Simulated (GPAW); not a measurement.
## Energy-loss spectra of NaCl at finite momentum

What would EELS show for NaCl at finite q?

Calculated with GPAW 26.7.0; DFT, RPBE, plane-wave PAW (GPAW data sets), scalar-relativistic, RPA, finite momentum transfer.

### Step 1. The starting structure

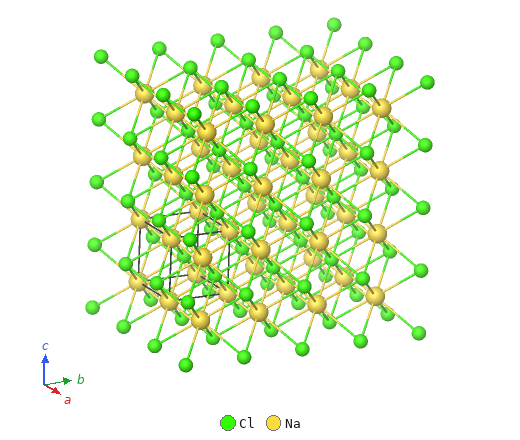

The starting structure, seen slightly off an axis (chlorine green, sodium yellow). 2×3×3 cells are drawn. Some periodic images of atoms are drawn too.

### Step 2. Ground state

The self-consistent density comes first; it also tells whether there is a gap, which decides the occupations and the need for a Drude term.

This step: DFT, RPBE, plane-wave PAW (GPAW data sets), scalar-relativistic, ground state (GPAW 26.7.0).

gs.py reads:

```python
from ase import Atoms
from ase.dft.bandgap import bandgap
from gpaw import GPAW, PW, FermiDirac

atoms = Atoms(['Cl', 'Na'],
              cell=[[2.860000000000, 0.000000000000, 0.000000000000],
                    [0.000000000000, 2.860000000000, 0.000000000000],
                    [0.000000000000, 0.000000000000, 2.860000000000]],
              scaled_positions=[[0.500000000000, 0.500000000000, 0.500000000000],
                                [0.000000000000, 0.000000000000, 0.000000000000]],
              pbc=[True, True, True])
atoms.calc = GPAW(mode=PW(400), xc='RPBE', kpts={'size': (8, 8, 8), 'gamma': True},
                  occupations=FermiDirac(0.05), maxiter=150, txt='gs.txt')
print('energy (eV)', atoms.get_potential_energy())
print('Fermi level (eV)', atoms.calc.get_fermi_level())
print('valence electrons', atoms.calc.get_number_of_electrons())
print('gap (eV)', bandgap(atoms.calc, output=None)[0])
print('direct gap (eV)', bandgap(atoms.calc, direct=True, output=None)[0])
atoms.calc.write('gs.gpw')
```

The run is started by

```
$ OMP_NUM_THREADS=1 python gs.py
```

Numbers of over 12 decimals in the logs are rounded to 6 here.

Output:

```text
__  _  _
 | _ |_)|_||  |
 |__||  | ||/\| - 26.7.0

Versions:
  Python: 3.12.14
  ASE:    3.29.0
  Numpy:  2.5.5
  Scipy:  1.18.1
  Libxc:  7.0.0

Input parameters:
  mode=PW(ecut=400.0),
  kpts=MonkhorstPack(size=(8, 8, 8), gamma=True),
  maxiter=150,
  occupations=Occupations(name='fermi-dirac', width=0.05, fixmagmom=False),
  xc=XC(name='RPBE')

Diagonalizing LCAO Hamiltonian
Converting LCAO to pw mode
   .------.
[...]
|          1 |       -15.280 |     2.000 |
|          2 |       -15.280 |     2.000 |
[...]
|          9 |        30.566 |     0.000 |
|         10 |        30.566 |     0.000 |

Gap: 4.617 eV
Transition (v -> c):
  (s=0, k=30, n=6, [0.50, 0.50, 0.00]) -> (s=0, k=30, n=7, [0.50, 0.50, 0.00])
No difference between direct/indirect transitions

--- standard output ---
energy (eV) -3.437485
Fermi level (eV) 10.478428
valence electrons 14.0
gap (eV) 4.616885
direct gap (eV) 4.616885
[key lines of the parts left out:]
Converged in 8 steps
Free energy:      -3.437485
dipole moment: (-2.638127, -2.638127, -2.638127)  # |e|*Ang
```

The job ended after 3.3 s (1 thread of Intel Xeon Platinum 8488C (Sapphire Rapids), shared host; peak memory 0.13 GiB).

Read-outs, printed or worked out from the files:

* energy: -3.437 eV
* Fermi energy: 10.48 eV
* gap on the k-mesh: 4.617 eV
* direct gap on the mesh: 4.617 eV
* electrons: 14

There is a gap, 4.62 eV on this mesh (points off the mesh can give less).

### Step 3. Bands for the response

The response needs many more empty bands than the density does.

This step: DFT, RPBE, plane-wave PAW (GPAW data sets), scalar-relativistic, bands at fixed density (GPAW 26.7.0).

nscf.py reads:

```python
from ase.dft.bandgap import bandgap
from gpaw import GPAW, FermiDirac

calc = GPAW('gs.gpw').fixed_density(kpts={'size': (12, 12, 12), 'gamma': True}, nbands=28, convergence={'bands': 22},
                                    occupations=FermiDirac(0.001), txt='nscf.txt')
print('gap (eV)', bandgap(calc, output=None)[0])
print('direct gap (eV)', bandgap(calc, direct=True, output=None)[0])
print('top band over the Fermi level (eV)', min(calc.get_eigenvalues(kpt=k)[21] for k in range(len(calc.get_ibz_k_points()))) - calc.get_fermi_level())
calc.write('full.gpw', mode='all')
```

The run is started by

```
$ OMP_NUM_THREADS=1 python nscf.py
```

Output:

```text
Diagonalizing LCAO Hamiltonian
Converting LCAO to pw mode
convergence criteria:
- Maximum integral of absolute [eigenst]ate change: 4e-08 eV^2 / valence electron
maximum number of iterations: 150

SCF iterations
|iter     |      energy | eigst |  dens |
|iter:   1||             | +3.05 |       |
|iter:   2||             | +1.02 |       |
|iter:   3||             | -1.21 |       |
|iter:   4||             | -3.02 |       |
|iter:   5||             | -4.84 |       |
|iter:   6||             | -6.52 |       |
|iter:   7||             | -7.65c|       |
SCF steps: 7
  __  _  _
 | _ |_)|_||  |
 |__||  | ||/\| - 26.7.0

Versions:
  Python: 3.12.14
  ASE:    3.29.0
  Numpy:  2.5.5
  Scipy:  1.18.1
  Libxc:  7.0.0

Input parameters:
  mode=PW(ecut=400.0),
  convergence={'bands': 22},
  gpts=array([14, 14, 14]),
  kpts=MonkhorstPack(size=(12, 12, 12), gamma=True),
  maxiter=150,
  nbands=28,
  occupations=Occupations(name='fermi-dirac', width=0.001, fixmagmom=False),
  parallel={},
  xc=XC(name='RPBE')

--- standard output ---
gap (eV) 4.616885
direct gap (eV) 4.616885
top band over the Fermi level (eV) 29.313685
```

Wall time 10 s (1 thread); peak memory 0.15 GiB.

### Step 4. Loss at finite momentum

At finite momentum transfer the loss function −Im 1/ε shows plasmons and single-particle transitions.

This step: DFT, RPBE, plane-wave PAW (GPAW data sets), scalar-relativistic, RPA, finite momentum transfer (GPAW 26.7.0).

eels.py reads:

```python
import numpy as np
from gpaw.response.df import DielectricFunction

df = DielectricFunction('full.gpw', frequencies={'type': 'nonlinear', 'domega0': 0.03, 'omega2': 8},
                        ecut=80,
                        eta=0.1,
                        nbands=22,
                        txt='df.txt')
for i, q_c in enumerate([[0.0833333333, 0.0833333333, 0.0000000000], [0.2500000000, 0.2500000000, 0.0000000000], [0.5000000000, 0.5000000000, 0.0000000000]]):
    df.get_eels_spectrum(xc='RPA', q_c=np.array(q_c), filename=f'eels_{i}.csv')
```

The run is started by

```
$ OMP_NUM_THREADS=1 python eels.py
```

Output:

```text
Using integrator: PointIntegrator
NonLinearFrequencyDescriptor(from 0.000 to 61.014 eV, 490 points)
Nonperiodic BCs:  [False False False]
Using integrator: PointIntegrator
NonLinearFrequencyDescriptor(from 0.000 to 61.014 eV, 490 points)
Nonperiodic BCs:  [False False False]

Calculating chi0 body with:
    Ground state adapter containing:
    Number of spins: 1
    Number of kpoints: 1728
    Number of irreducible kpoints: 84
    Number of completely occupied states: 7
    Number of partially occupied states: 7

    Linear response parametrization:
    q_c: [0.0833333333, 0.0833333333, 0.0]
    Number of frequency points: 490
    Planewave cutoff: 80.0
    Number of bands: 22
    Number of planewaves: 33
    Broadening (eta): 0.1

Integrating chi0 body.

Symmetries of q_c:
    Direct symmetries (Uq -> q): 4
    Indirect symmetries (TUq -> q): 0
In total 4 allowed symmetries.

546 groups of equivalent kpoints. 68.402778% reduction.

Integral kind: spectral function
```

The job ended after 11 s (1 thread; peak memory 0.23 GiB).

Numbers from this step:

| Item | Value |
| --- | --- |
| centre of weight of the strongest loss peak in the window | 24.22 eV |

The loss function −Im 1/ε(q,E) has structure finer than the step of the table below, so its rows give means over 1 eV, whole bins alone (the curve runs from 0 to 29.3 eV). Peaks (eV: height): q = 0.26 Å⁻¹ 17.4: 0.725, 24.0: 2.37, 29.1: 1.23; q = 0.78 Å⁻¹ 16.9: 0.634, 23.6: 1.36, 29.1: 1.21; q = 1.55 Å⁻¹ 20.6: 0.749, 21.6: 0.721, 25.9: 0.738, 27.5: 0.864, 28.5: 0.788.

The momentum lies along (0.71, 0.71, 0.00); shown as far as the bands summed reach, 29 eV. Loss function −Im 1/ε(q,E) against energy loss; means over each step:

```
energy loss (eV)  q = 0.26 Å⁻¹  q = 0.78 Å⁻¹  q = 1.55 Å⁻¹
               1        2.9e-4        2.5e-4        1.7e-4
               2        6.0e-4        5.1e-4        3.4e-4
               3        9.4e-4        7.9e-4        5.4e-4
               4       0.00133       0.00112        7.8e-4
               5       0.00181       0.00153       0.00119
               6       0.00248       0.00212       0.00407
               7       0.00357       0.00460        0.0135
               8       0.00776        0.0200        0.0190
               9        0.0417        0.0292        0.0233
              10        0.0823        0.0352        0.0346
              11         0.140        0.0801        0.0520
              12         0.217         0.131        0.0762
              13         0.277         0.194         0.111
              14         0.325         0.289         0.156
              15         0.487         0.365         0.226
              16         0.562         0.470         0.216
              17         0.639         0.566         0.202
              18         0.641         0.529         0.284
              19         0.386         0.474         0.390
              20         0.320         0.801         0.585
              21         0.520         0.932         0.608
              22          1.11          1.03         0.582
              23          1.91          1.18         0.526
              24          2.30          1.23         0.599
              25          1.90          1.09         0.598
              26          1.52          1.08         0.672
              27          1.12         0.966         0.710
              28          1.03         0.984         0.725
```

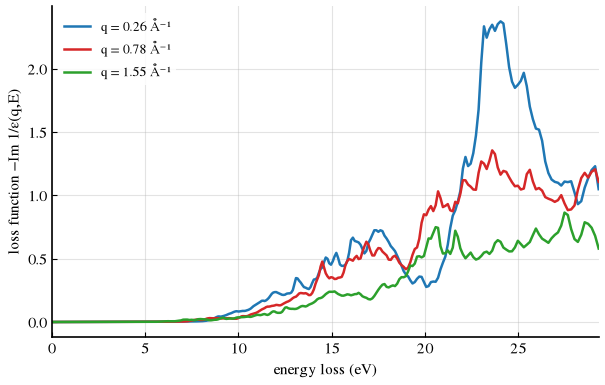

Loss function −Im 1/ε(q,E) against energy loss.

### Step 5. What came out

```
centre of weight of the strongest loss peak in the window (loss at finite momentum, q = 0.26 per Å) : 24.2 eV
```

At q = 0.26 Å⁻¹ the loss function has distinct maxima near 17.3 eV, 24.1 eV, 25.3 eV and 29.0 eV. Heights and fine structure depend on the k-mesh and the broadening typed. The window ends at 29 eV, and stronger loss can lie above it. Excitons are missing, and the RPBE gap sets the onset of loss too low as a rule.

[Machine, clock and banner lines and Python warnings are left out of the logs.]

[Logs are printed without paths, hosts, clocks, repeated set-up lines and the standing remarks that a program may print on its own settings, such as how far it seeks lower states.]

[Hosts, paths, dates, database ids (printed as entryN), source tags and the programs' standing remarks are cut or masked in the printed files.]
